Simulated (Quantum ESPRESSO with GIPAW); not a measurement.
# Chemical-shift anisotropy of ³¹P in KH₂PO₄

KH₂PO₄ in the orthorhombic space group Fdd2. Shieldings were computed by the GIPAW method with PBEsol in Quantum ESPRESSO, after the atoms had been relaxed in the given cell. A straight line, fitted to 9 measured shifts of other solids with a scatter of 1.1 ppm, turns shielding into shift; the zero is 85 % H₃PO₄ in water. The plot shows what the P site would give in a powder that doesn't spin, from the shielding tensor alone; couplings to other nuclei are left out, and 0.77 ppm of broadening is added. The tensor is scaled by the slope of the line, as the shift is.

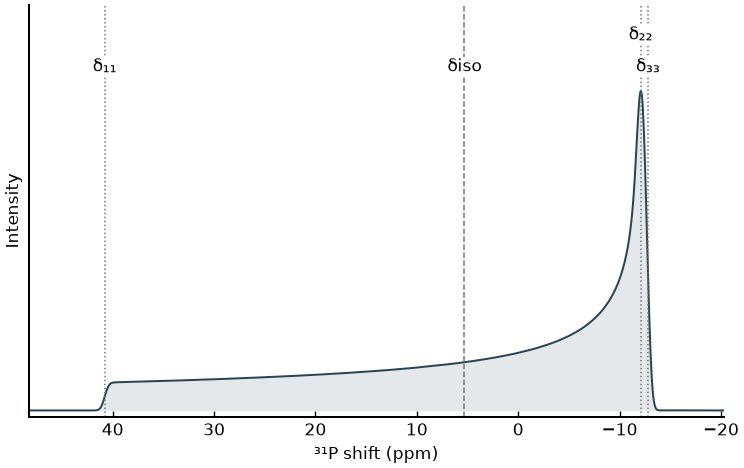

Each P atom has four O at 1.54 to 1.57 Å, none of them bridging. The pattern begins at δ₁₁ = 40.8 ppm, peaks at δ₂₂ = −12.1 ppm and ends at δ₃₃ = −12.8 ppm: the shifts with the field along each of the tensor's own axes. The span is 53.6 ppm and the skew −0.97; the mean of the three, 5.3 ppm, is where the line stands under fast magic-angle spinning. NMR of KH₂PO₄ has been measured on another structure (I4̄2d).

Measured cost: 6.3 min on 4 MPI ranks of Intel Xeon 6975P-C (Granite Rapids), shared host (Quantum ESPRESSO's gipaw.x, NMR shieldings, PBEsol, KPH2O4, 16 atoms, k-mesh 3×3×3, cutoff 55 Ry). The earlier runs whose files it reads are not counted.

[This study's Quantum ESPRESSO runs used a patched development version (8.0dev).]
